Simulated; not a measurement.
# NaFeO₂: which moments are parallel?

NaFeO₂ (space group P6₃/mmc, No. 194). Collinear spins, LDA+U. Red arrows stand for moments up, blue ones for moments down; the arrows' direction in space is only a way to draw them. Other atoms are drawn small. Thin lines mark a cell that repeats in the calculation.

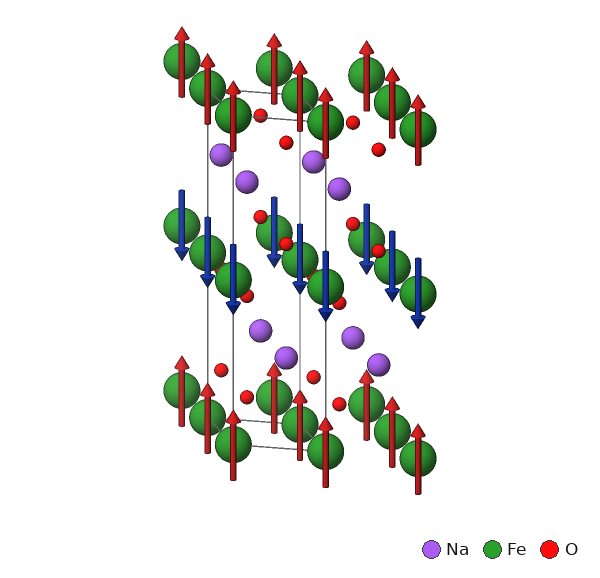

The Fe atoms carry 3.88 μB each, as the program attributes them to the atoms. Weaker moments, up to 0.32 μB on O, have no arrow. Counted once each, as many moments point up as down, so the order is antiferromagnetic; the picture shows some atoms more than once. Seen from any one Fe atom, all six Fe at 2.96 Å are parallel; all six Fe at 5.12 Å are parallel; both Fe at 5.34 Å are antiparallel. Whether this order is the lowest in energy takes runs of other orders to tell.

Run time: 36 s on 4 threads of Arm Neoverse V1, shared host (SCF, LDA+U, spin-polarised, NaFeO2, 8 atoms, k-mesh 12×12×4, cutoff 420 eV).
